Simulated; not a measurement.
# HfS₂ splits light in two

HfS₂ in the trigonal space group P3̄m1, with a = 3.640 Å and c = 6.056 Å. The run used PBE, for independent particles, on a mesh of 12 × 12 × 5 k-points.

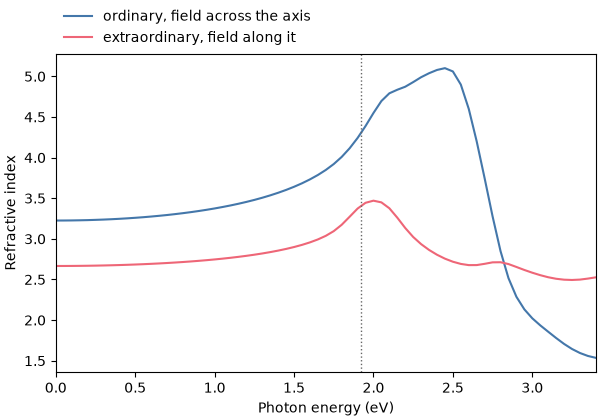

| photon energy (eV) | ordinary | extraordinary | difference |
| --- | --- | --- | --- |
| 0 | 3.226 | 2.666 | −0.560 |
| 1 | 3.374 | 2.747 | −0.627 |

In this calculation the crystal is optically negative below the gap: light polarised along the optic axis sees the lower index, and the difference far below the gap is −0.560. At 1.8 eV, just below the smallest vertical gap on the mesh of 1.92 eV, it is −0.835. The dotted line marks that gap. The run leaves out local fields, which act differently on the two directions, so the difference may come out otherwise with them.

Weak waves in the curves can still stem from the k-mesh. Excitons, which would raise the index near the gap, are left out. The smallest gap of all, 1.23 eV on the mesh, is indirect; the weak absorption that sets in there needs phonons and is missing here. PBE as a rule gives too small a gap, while the missing spin–orbit coupling, sizeable for Hf, as a rule widens it.

Measured cost: 25 s on 4 threads of AMD EPYC 9R45 (Zen 5), shared host (SCF and optical response, PBE, HfS2, 3 atoms, k-mesh 7×7×4, cutoff 420 eV, dense mesh 12×12×5).
